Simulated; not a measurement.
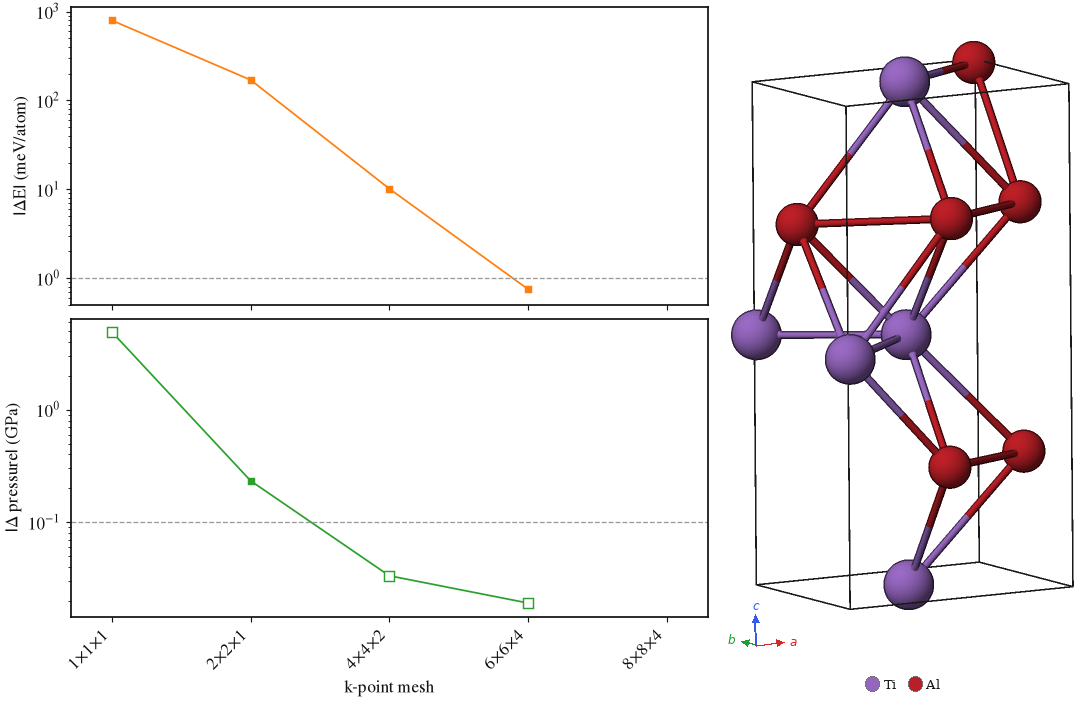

Beside the plot: the structure.

Scan of the k-point mesh.
System: Ti3Al5 (P1, 8 atoms in the cell).
Method: DFT PBE, scalar-relativistic, plane waves, PAW; cutoff 420 eV, Gaussian smearing of 0.1 eV.
ΔE is the free energy less its value at the densest setting, 8×8×4.
Dashed lines or grey bands mark the tolerance: 1 meV/atom and 0.1 GPa.
On logarithmic panels, open markers lie below the reference value and filled ones above.
The atoms sit off their equilibrium sites.

**What is enough for the free energy to 1 meV/atom?**

The free energy is within 1 meV/atom of the densest setting's value from 6×6×4 on. It is off by 790 meV/atom at 1×1×1, 170 meV/atom at 2×2×1 and 10 meV/atom at 4×4×2 (always above it). The system is metallic at this level, and the Fermi surface makes the k-point sum converge slowly and unevenly.

**And the pressure, to 0.1 GPa?**

The pressure is within 0.1 GPa of the densest setting's value from 4×4×2 on. It is off by 4.9 GPa at 1×1×1 and 0.23 GPa at 2×2×1 (on both sides of it).

Timing: 5 timed runs behind this (PBE single point; inputs of 8 atoms) took 1.6 to 51 s of wall time each (median 7.9 s), on 2 threads of Intel Xeon at 2.5 GHz (Skylake/Cascade Lake). The hosts were shared with other jobs. The program was a development build.
